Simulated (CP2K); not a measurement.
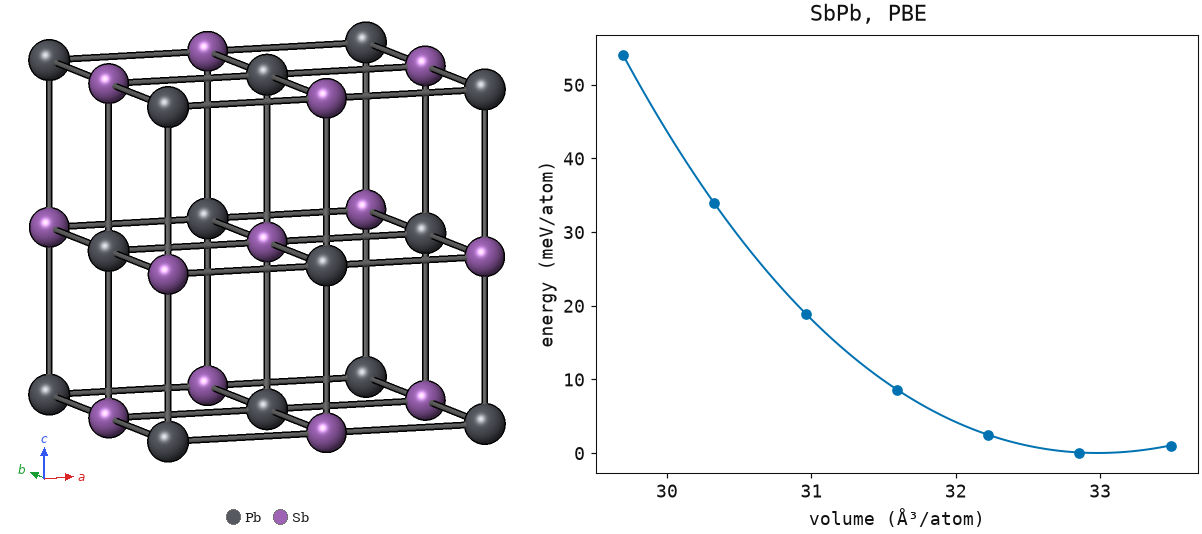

The picture above shows the energy against volume for SbPb, space group Fm-3m (No. 225). The conventional cell is drawn beside the plot.

Structure:
```yaml
crystal:
  lattice:
    - [4.47067, 0.00000, 0.00000]
    - [2.23534, 3.87172, 0.00000]
    - [2.23534, 1.29057, 3.65029]
  atoms:
    - { symbol: Pb, position: [0.00000, 0.00000, 0.00000] }
    - { symbol: Sb, position: [0.50000, 0.50000, 0.50000] }
```

Method: DFT in Gaussian orbitals with a plane-wave density, no spin polarisation; energies at scaled volumes of the given cell, shape and fractions fixed, counted from the fit's minimum, third-order Birch-Murnaghan fit (CP2K 2026.2). Level: PBE.

k mesh 7×7×7; occupations Fermi–Dirac; smearing width 0.05 eV; potentials GTH PBE with UZH TZVP basis; density cutoff 6123 eV; program settings ngrids 5, rel cutoff ry 60, cutoff ry 450, basis sets Pb TZVP-MOLOPT-PBE-GTH-q4, basis sets Sb TZVP-MOLOPT-PBE-GTH-q5.

From this curve and the settings, what does the calculation give for the pressure at the same points?

The pressure falls from 5.80 GPa at volume 29.70 Å³/atom to −0.63 GPa at 33.49 Å³/atom, and changes sign near 32.99 Å³/atom.

```json
{"volume (Å³/atom)": "29.70", "pressure (GPa)": "5.80"}
{"volume (Å³/atom)": "30.33", "pressure (GPa)": "4.43"}
{"volume (Å³/atom)": "30.96", "pressure (GPa)": "3.19"}
{"volume (Å³/atom)": "31.59", "pressure (GPa)": "2.07"}
{"volume (Å³/atom)": "32.22", "pressure (GPa)": "1.07"}
{"volume (Å³/atom)": "32.86", "pressure (GPa)": "0.17"}
{"volume (Å³/atom)": "33.49", "pressure (GPa)": "-0.63"}
```

Caveats: spin-orbit coupling left out, heavy elements.

The PBE equation of state behind this (2 atoms in its input) took 1.7 min of wall time on one thread of Intel Xeon 6975P-C (Granite Rapids). The host was shared with other jobs, which can slow a run.
